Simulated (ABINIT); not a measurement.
# AlN (P6_3/mmc): G0W0 in ABINIT against the screening cutoff in the self-energy

Aim: move the screening cutoff in the self-energy of a G0W0 run on AlN (P6_3/mmc) over a wide range.

Calculated with ABINIT 10.8.3; LDA and many-body steps on it, plane waves.

### Step 1. The structure

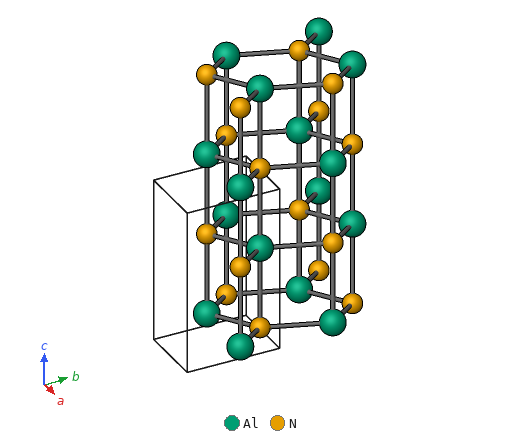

Start, viewed slightly off an axis; aluminium teal, nitrogen orange. 2×2×2 cells are drawn.

The cell and positions are those that the Materials Project relaxed with its own functionals (PBE, PBE+U or r2SCAN), kept fixed. This is not the form that AlN usually takes at ambient conditions.

### Step 2. Screening, 3×3×2 mesh, 72 bands, screening to 176.9 eV

This step: ABINIT 10.8.3; RPA screening on LDA, plane waves, norm-conserving pseudopotentials.

The RPA dielectric matrix is built and inverted for each q.

Input file run.abi:

```
acell 3*1.0 Angstrom
rprim 
  3.312115741816 -0.000000000004 0.000000000000
  -1.656057870905 2.868376372688 0.000000000000
  0.000000000000 0.000000000000 4.187563000000
ntypat 2
znucl 13 7
natom 4
typat 1 1 2 2
xred 
  0.333333333333 0.666666666667 0.750000000000
  0.666666666667 0.333333333333 0.250000000000
  0.333333333333 0.666666666667 0.250000000000
  0.666666666667 0.333333333333 0.750000000000
pp_dirpath "pseudos"
pseudos "Al.upf, N.upf"
ecut 36
ngkpt 3 3 2
nshiftk 1
shiftk 0 0 0
kptopt 1
chksymbreak 0
istwfk *1
occopt 1
irdwfk 1
optdriver 3
nband 72
ecuteps 6.5
inclvkb 2
awtr 1
symchi 1
indata_prefix "in"
outdata_prefix "out"
tmpdata_prefix "tmp"
```

The run is started by

```bash
OMP_NUM_THREADS=1 mpirun -n 4 abinit run.abi > log
```

The program printed:

```text
.Version 10.8.3 of ABINIT. v10.8.2 released Aug 2026.

 Symmetries : space group P6_3/m m c (#194); Bravais hP (primitive hexag.)
[... echo of the input left out ...]
== DATASET  1 ==================================================================
-   mpi_nproc: 4, omp_nthreads: 1 (-1 if OMP is not activated)

--- !DatasetInfo
iteration_state: {dtset: 1, }
dimensions: {natom: 4, nkpt: 6, mband: 72, nsppol: 1, nspinor: 1, nspden: 1, mpw: 2794, }
cutoff_energies: {ecut:  36.0, pawecutdg:  -1.0, }
electrons: {nelect:   1.60000000E+01, charge:   0.00000000E+00, occopt:   1.00000000E+00, tsmear:   1.00000000E-02, }

 SCREENING: Calculation of the susceptibility and dielectric matrices

 Based on a program developped by R.W. Godby, V. Olevano, G. Onida, and L. Reining.
 Incorporated in ABINIT by V. Olevano, G.-M. Rignanese, and M. Torrent.
.Using double precision arithmetic ; gwpc =  8

[... cell and pseudopotentials left out ...]
--------------------------------------------------------------------------------

 ==== K-mesh for the wavefunctions ====
 Number of points in the irreducible wedge :     6
[... list of points left out ...]
 Together with 24 symmetry operations and time-reversal symmetry
 yields    18 points in the full Brillouin Zone.

 ==== Q-mesh for the screening function ====
 Number of points in the irreducible wedge :     6
[... list of points left out ...]
 Together with 24 symmetry operations and time-reversal symmetry
 yields    18 points in the full Brillouin Zone.

 setmesh: FFT mesh size selected  =    24x   24x   32
          total number of points  =        18432

 vcoul_init : cutoff-mode = AUXILIARY_FUNCTION
 q-points for optical limit:   1
     1)      0.000010    0.000020    0.000030

- screening: taking advantage of time-reversal symmetry
- Maximum band index for partially occupied states nbvw = 8
- Remaining bands to be divided among processors   nbcw = 64
- Number of bands treated by each node ~16

 Number of electrons calculated from density =   16.0000; Expected =   16.0000
 average of density, n =  0.059596
 r_s =    1.5882
 omega_plasma =   23.5486 [eV]

 calculating chi0 at frequencies [eV] :
  1    0.000000E+00    0.000000E+00
  2    0.000000E+00    2.354864E+01

--------------------------------------------------------------------------------
  q-point number  1        q = ( 0.000000, 0.000000, 0.000000) [r.l.u.]
--------------------------------------------------------------------------------
[... chi0 elements left out ...]
 For q-point:  0.000010 0.000020 0.000030
  dielectric constant =   4.8126
  dielectric constant without local fields =   5.2906

  Average fulfillment of the sum rule on Im[epsilon] for q-point    1 :     70.52  [%]
[... wings left out ...]
  q-point number  2        q = ( 0.333333, 0.000000, 0.000000) [r.l.u.]
--------------------------------------------------------------------------------
[... chi0 elements left out ...]
  Average fulfillment of the sum rule on Im[epsilon] for q-point    2 :     78.59  [%]

 [... 4 further q-points ...]
```

The job ended after 4.4 s (4 MPI ranks of Arm Neoverse V2, shared host; peak memory 0.5 GiB).

Numbers from this step:

| Property | Result |
| --- | --- |
| ε∞ with local fields, on this mesh, along the program's q direction | 4.813 |
| the same without local fields | 5.291 |
| plasma frequency | 23.55 eV |
| plane waves in the screening matrix | 225 |

Local fields lower ε∞ by 9 %. On a Γ-centred mesh this coarse the value itself is usually too large, while a short band sum pulls it down.

### Step 3. 0.7 Ha

This step: G0W0 on LDA, plane waves, norm-conserving pseudopotentials.

Changes to run.abi since step 2:

```diff
@@ -25,8 +25,15 @@
 irdwfk 1
-optdriver 3
+optdriver 4
 nband 72
-ecuteps 6.5
-inclvkb 2
-awtr 1
-symchi 1
+gwcalctyp 0
+ecutsigx 36
+symsigma 1
+nkptgw 1
+kptgw 
+  0.0000000000 0.0000000000 0.0000000000
+bdgw 
+  6 10
+ecuteps 0.7
+irdscr 1
+ppmodel 1
 indata_prefix "in"
```

The program printed:

```text
.Version 10.8.3 of ABINIT. v10.8.2 released Aug 2026.

 Symmetries : space group P6_3/m m c (#194); Bravais hP (primitive hexag.)
[... echo of the input left out ...]
== DATASET  1 ==================================================================
-   mpi_nproc: 4, omp_nthreads: 1 (-1 if OMP is not activated)

--- !DatasetInfo
iteration_state: {dtset: 1, }
dimensions: {natom: 4, nkpt: 6, mband: 72, nsppol: 1, nspinor: 1, nspden: 1, mpw: 2794, }
cutoff_energies: {ecut:  36.0, pawecutdg:  -1.0, }
electrons: {nelect:   1.60000000E+01, charge:   0.00000000E+00, occopt:   1.00000000E+00, tsmear:   1.00000000E-02, }

 SIGMA: Calculation of the GW corrections

 Based on a program developped by R.W. Godby, V. Olevano, G. Onida, and L. Reining.
 Incorporated in ABINIT by V. Olevano, G.-M. Rignanese, and M. Torrent.
.Using double precision arithmetic ; gwpc =  8

[... cell and pseudopotentials left out ...]
--------------------------------------------------------------------------------

 ==== K-mesh for the wavefunctions ====
 Number of points in the irreducible wedge :     6
[... list of points left out ...]
 Together with 24 symmetry operations and time-reversal symmetry
 yields    18 points in the full Brillouin Zone.

 ==== Q-mesh for screening function ====
 Number of points in the irreducible wedge :     6
[... list of points left out ...]
 Together with 24 symmetry operations and time-reversal symmetry
 yields    18 points in the full Brillouin Zone.

 vcoul_init : cutoff-mode = AUXILIARY_FUNCTION
 q-points for optical limit:   1
     1)      0.000010    0.000020    0.000030
 setmesh: FFT mesh size selected  =    36x   36x   48
          total number of points  =        62208

 Number of electrons calculated from density =   16.0000; Expected =   16.0000
 average of density, n =  0.059596
 r_s =    1.5882
 omega_plasma =   23.5486 [eV]

 === KS Band Gaps ===
  >>>> For spin  1
   Minimum direct gap =   3.2978 [eV], located at k-point      :   0.0000  0.0000  0.0000
   Fundamental gap    =   3.2978 [eV], Top of valence bands at :   0.0000  0.0000  0.0000
                                       Bottom of conduction at :   0.0000  0.0000  0.0000
 SIGMA fundamental parameters:
 PLASMON POLE MODEL  1
 number of plane-waves for SigmaX                 2763
 number of plane-waves for SigmaC and W              9
 number of plane-waves for wavefunctions          2763
 number of bands                                    72
 number of independent spin polarizations            1
 number of spinorial components                      1
 number of k-points in IBZ                           6
 number of q-points in IBZ                           6
 number of symmetry operations                      24
 number of k-points in BZ                           18
 number of q-points in BZ                           18
 number of frequencies for dSigma/dE                 9
 frequency step for dSigma/dE [eV]                0.25
 number of omega for Sigma on real axis              0
 max omega for Sigma on real axis  [eV]           0.00
 zcut for avoiding poles [eV]                     0.10

 EPSILON^-1 parameters (SCR file):
 dimension of the eps^-1 matrix on file            225
 dimension of the eps^-1 matrix used                 9
 number of plane-waves for wavefunctions          2763
 number of bands                                    72
 number of q-points in IBZ                           6
 number of frequencies                               2
 number of real frequencies                          1
 number of imag frequencies                          1

 matrix elements of self-energy operator (all in [eV])

 Perturbative Calculation

--- !SelfEnergy_ee
iteration_state: {dtset: 1, }
kpoint     : [   0.000,    0.000,    0.000, ]
spin       : 1
KS_gap     :    3.298
QP_gap     :    4.855
Delta_QP_KS:    1.557
data: !SigmaeeData |
     Band     E0 <VxcDFT>   SigX SigC(E0)      Z dSigC/dE  Sig(E)    E-E0       E
        6   5.877 -16.550 -20.610   3.231   0.842  -0.187 -17.248  -0.698   5.178
        7   5.877 -16.550 -20.610   3.231   0.842  -0.187 -17.248  -0.698   5.178
        8   7.479 -17.371 -20.916   3.025   0.846  -0.181 -17.811  -0.440   7.039
        9  10.777 -12.544  -7.617  -3.612   0.850  -0.176 -11.427   1.117  11.894
       10  11.740 -10.531  -5.315  -3.638   0.852  -0.173  -9.186   1.345  13.084

== END DATASET(S) ==============================================================
================================================================================

 -outvars: echo values of variables after computation  --------
           etotal      0.0000000000E+00
            nband          72
             nkpt           6
          spgroup         194
 [... the other variables as echoed above ...]

 Calculation completed.
```

Wall time 2 s (4 MPI ranks); peak memory 0.11 GiB.

This step gave:

| Property | Result |
| --- | --- |
| G0W0 gap on the points computed | 4.855 eV |
| starting gap on the mesh | 3.298 eV |
| k of the valence top | 0, 0, 0 |
| k of the conduction bottom | 0, 0, 0 |
| Z at the valence top | 0.846 |
| Z at the conduction bottom | 0.85 |
| least direct G0W0 gap on the computed points | 4.855 eV |

### Step 4. 1.3 Ha

Changes to run.abi since step 3:

```diff
@@ -35,3 +35,3 @@
   6 10
-ecuteps 0.7
+ecuteps 1.3
 irdscr 1
```

The program printed:

```text
.Version 10.8.3 of ABINIT. v10.8.2 released Aug 2026.

 Symmetries : space group P6_3/m m c (#194); Bravais hP (primitive hexag.)
[... echo of the input left out ...]
== DATASET  1 ==================================================================
-   mpi_nproc: 4, omp_nthreads: 1 (-1 if OMP is not activated)

--- !DatasetInfo
iteration_state: {dtset: 1, }
dimensions: {natom: 4, nkpt: 6, mband: 72, nsppol: 1, nspinor: 1, nspden: 1, mpw: 2794, }
cutoff_energies: {ecut:  36.0, pawecutdg:  -1.0, }
electrons: {nelect:   1.60000000E+01, charge:   0.00000000E+00, occopt:   1.00000000E+00, tsmear:   1.00000000E-02, }

 SIGMA: Calculation of the GW corrections

 Based on a program developped by R.W. Godby, V. Olevano, G. Onida, and L. Reining.
 Incorporated in ABINIT by V. Olevano, G.-M. Rignanese, and M. Torrent.
.Using double precision arithmetic ; gwpc =  8

[... cell and pseudopotentials left out ...]
--------------------------------------------------------------------------------

 ==== K-mesh for the wavefunctions ====
 Number of points in the irreducible wedge :     6
[... list of points left out ...]
 Together with 24 symmetry operations and time-reversal symmetry
 yields    18 points in the full Brillouin Zone.

 ==== Q-mesh for screening function ====
 Number of points in the irreducible wedge :     6
[... list of points left out ...]
 Together with 24 symmetry operations and time-reversal symmetry
 yields    18 points in the full Brillouin Zone.

 vcoul_init : cutoff-mode = AUXILIARY_FUNCTION
 q-points for optical limit:   1
     1)      0.000010    0.000020    0.000030
 setmesh: FFT mesh size selected  =    36x   36x   48
          total number of points  =        62208

 Number of electrons calculated from density =   16.0000; Expected =   16.0000
[...]
number of q-points in IBZ                           6
 number of symmetry operations                      24
 number of k-points in BZ                           18
 number of q-points in BZ                           18
 number of frequencies for dSigma/dE                 9
 frequency step for dSigma/dE [eV]                0.25
 number of omega for Sigma on real axis              0
 max omega for Sigma on real axis  [eV]           0.00
 zcut for avoiding poles [eV]                     0.10

 EPSILON^-1 parameters (SCR file):
 dimension of the eps^-1 matrix on file            225
 dimension of the eps^-1 matrix used                23
 number of plane-waves for wavefunctions          2763
 number of bands                                    72
 number of q-points in IBZ                           6
 number of frequencies                               2
 number of real frequencies                          1
 number of imag frequencies                          1

 matrix elements of self-energy operator (all in [eV])

 Perturbative Calculation

--- !SelfEnergy_ee
iteration_state: {dtset: 1, }
kpoint     : [   0.000,    0.000,    0.000, ]
spin       : 1
KS_gap     :    3.298
QP_gap     :    4.328
Delta_QP_KS:    1.030
data: !SigmaeeData |
     Band     E0 <VxcDFT>   SigX SigC(E0)      Z dSigC/dE  Sig(E)    E-E0       E
        6   5.877 -16.550 -20.610   3.474   0.816  -0.225 -17.029  -0.479   5.398
        7   5.877 -16.550 -20.610   3.474   0.816  -0.225 -17.029  -0.479   5.398
        8   7.479 -17.371 -20.916   3.239   0.821  -0.218 -17.622  -0.251   7.228
        9  10.777 -12.544  -7.617  -3.993   0.834  -0.199 -11.765   0.779  11.556
       10  11.740 -10.531  -5.315  -4.001   0.838  -0.193  -9.512   1.018  12.758

== END DATASET(S) ==============================================================
================================================================================

 -outvars: echo values of variables after computation  --------
           etotal      0.0000000000E+00
            nband          72
             nkpt           6
          spgroup         194
 [... the other variables as echoed above ...]

 Calculation completed.
```

Elapsed: 2 s, on 4 MPI ranks; peak memory 0.11 GiB; 7.7 s of CPU time.

This step gave:

* G0W0 gap on the points computed: 4.328 eV
* starting gap on the mesh: 3.298 eV
* k of the valence top: 0, 0, 0
* k of the conduction bottom: 0, 0, 0
* Z at the valence top: 0.821
* Z at the conduction bottom: 0.834
* least direct G0W0 gap on the computed points: 4.328 eV

### Step 5. 2.3 Ha

The self-energy is evaluated for the states that the input lists, and the levels follow from it, in one-shot runs by the linearised quasiparticle equation.

Changes to run.abi since step 4:

```diff
@@ -35,3 +35,3 @@
   6 10
-ecuteps 1.3
+ecuteps 2.3
 irdscr 1
```

The program printed:

```text
.Version 10.8.3 of ABINIT. v10.8.2 released Aug 2026.

 Symmetries : space group P6_3/m m c (#194); Bravais hP (primitive hexag.)
[... echo of the input left out ...]
== DATASET  1 ==================================================================
-   mpi_nproc: 4, omp_nthreads: 1 (-1 if OMP is not activated)

--- !DatasetInfo
iteration_state: {dtset: 1, }
dimensions: {natom: 4, nkpt: 6, mband: 72, nsppol: 1, nspinor: 1, nspden: 1, mpw: 2794, }
cutoff_energies: {ecut:  36.0, pawecutdg:  -1.0, }
[...]
8   7.479 -17.371 -20.916   3.259   0.811  -0.232 -17.603  -0.232   7.247
        9  10.777 -12.544  -7.617  -3.969   0.829  -0.206 -11.750   0.794  11.571
       10  11.740 -10.531  -5.315  -4.073   0.835  -0.197  -9.577   0.954  12.693

== END DATASET(S) ==============================================================
================================================================================

 -outvars: echo values of variables after computation  --------
           etotal      0.0000000000E+00
            nband          72
             nkpt           6
          spgroup         194
 [... the other variables as echoed above ...]

 Calculation completed.
```

Wall time 2 s (4 MPI ranks); peak memory 0.11 GiB; 7.8 s of CPU time.

Numbers from this step:

```yaml
g0w0_gap_on_the_points_computed: 4.324 eV
starting_gap_on_the_mesh: 3.298 eV
k_of_the_valence_top: 0, 0, 0
k_of_the_conduction_bottom: 0, 0, 0
least_direct_g0w0_gap_on_the_computed_points: 4.324 eV
```

The gap on the mesh goes from 3.30 eV to 4.32 eV, a correction of +1.03 eV.

(Continued in part 2 of 2.)

[Paths, hosts, dates, memory and timing lines, banners, echoed tables and standing remarks are left out of the program output.]

[Logs are printed without paths, hosts, clocks, repeated set-up lines and the standing remarks that a program may print on its own settings, such as how far it seeks lower states.]

[Runs of the session that timed out or met a known fault of the program may be left out.]

[Hosts, paths, dates, database ids (printed as entryN), source tags and the programs' standing remarks are cut or masked in the printed files.]

[G0W0 gaps are taken among the corrected bands and points alone; a level outside them can change the order at an edge.]

[Where the unnamed code stands beside ABINIT at settings called matched, ABINIT's density can come from a denser mesh and the files from another edition; pairs whose starting gaps differed by over 0.03 eV were left out, so agreement reads better than it is.]
